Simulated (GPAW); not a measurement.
Consider B on a N site in Ti3AlN.

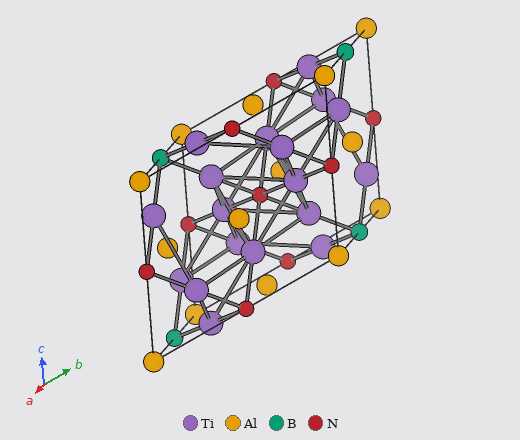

The structure (titanium purple, aluminium orange, boron teal, nitrogen red). Some periodic images of atoms are drawn too.

```xyz
20
Lattice="4.1170 4.1170 4.1170 -4.1170 4.1170 -4.1170 -4.1170 4.1170 4.1170" Properties=species:S:1:pos:R:3 pbc="T T T"
Ti   -0.0353    2.0585    2.0585
Ti    0.0000    6.1755    2.0585
Ti   -4.1170    6.1755    2.0585
Ti    0.0353    6.1755    6.1755
Ti   -2.0585    6.1755    4.0817
Ti   -6.1755    6.1755    0.0000
Ti   -2.0585    6.1755    0.0353
Ti   -2.0585    2.0585    0.0000
Ti   -2.0585    4.0817   -2.0585
Ti    2.0585    4.1523    2.0585
Ti   -2.0585    4.1170    2.0585
Ti   -2.0585    8.2340    2.0585
Al    0.0000    0.0000    0.0000
Al    0.0000    4.1170    0.0000
Al   -4.1170    4.1170    0.0000
Al    0.0000    4.1170    4.1170
B     2.0585    2.0585    2.0585
N    -2.0585    2.0585   -2.0585
N    -2.0585    6.1755    2.0585
N    -2.0585    2.0585    2.0585
```

Absorber: atom 17, with 6 Ti at 2.09 Å (octahedral; the defect atom itself). Method: GPAW, PBE, excited-electron core hole (neutral cell), 20-atom cell with 7.1 Å between holes, 5×5×5 k points, dipole transitions, Gaussian full width 0.9 eV up to 4 eV, rising linearly to 3.5 eV at 25 eV.

**Question.** What does the B K edge look like?

Main maxima up to 24 eV above the zero (height): 0.7 eV (0.83), 3.2 eV (1.89), 6.2 eV (1.55), 8.7 eV (1.69), 14.7 eV (1.49) and 19.9 eV (0.92). A K edge sees empty p states on the absorber. The total-energy difference is 191.17 eV. One term is added: -5.59 eV, since the hole is spin-paired here and a spin-polarised one costs that much less in the free atom (computed apart). The photon energy is then 185.58 eV. The functional leaves an error of a few eV in such absolute values.

The B K spectrum (energy from the lowest empty level; intensity scaled to a mean of 1 over the first 20 eV):

| E (eV) | intensity |
| --- | --- |
| -2.0 | 0.00 |
| -0.5 | 0.06 |
| 1.0 | 0.76 |
| 2.5 | 0.97 |
| 4.0 | 1.36 |
| 5.5 | 1.37 |
| 7.0 | 1.09 |
| 8.5 | 1.66 |
| 10.0 | 0.84 |
| 11.5 | 0.38 |
| 13.0 | 0.77 |
| 14.5 | 1.47 |
| 16.0 | 1.03 |
| 17.5 | 0.49 |
| 19.0 | 0.79 |
| 20.5 | 0.88 |
| 22.0 | 0.59 |
| 23.5 | 0.44 |
| 25.0 | 0.44 |
| 26.5 | 0.47 |

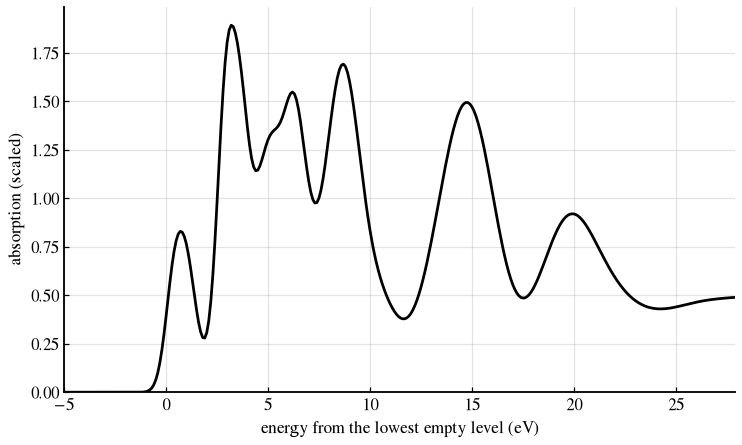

The B K edge.

In so small a cell the defects form an ordered array, and no site is far from one.

Wall times of the underlying runs (GPAW, PBE, Ti12Al4BN3, 20 atoms, cutoff 450 eV), all on 4 MPI ranks of Arm Neoverse V2, shared host:

| run | k-mesh | spectrum's k-mesh | empty bands | core hole | wall time |
| --- | --- | --- | --- | --- | --- |
| SCF | 3×3×3 | – | – | – | 1.7 min |
| core-level spectrum | 4×4×4 | 5×5×5 | 192 | XCH | 13 min |

[Banner, clock and machine lines of the logs are left out without a mark of their own.]

[Logs are printed without paths, hosts, clocks, repeated set-up lines and the standing remarks that a program may print on its own settings, such as how far it seeks lower states.]

[Hosts, paths, dates, database ids (printed as entryN), source tags and the programs' standing remarks are cut or masked in the printed files.]

[Lists of maxima count a maximum above −3 eV only where it reaches 4 % of the highest in the window and stands out from its surroundings by 2 % of it (1.5 % where it reaches 55 %); shoulders and weaker maxima are passed over, and of the rest the first, up to two pre-edge ones and the few strongest are named.]
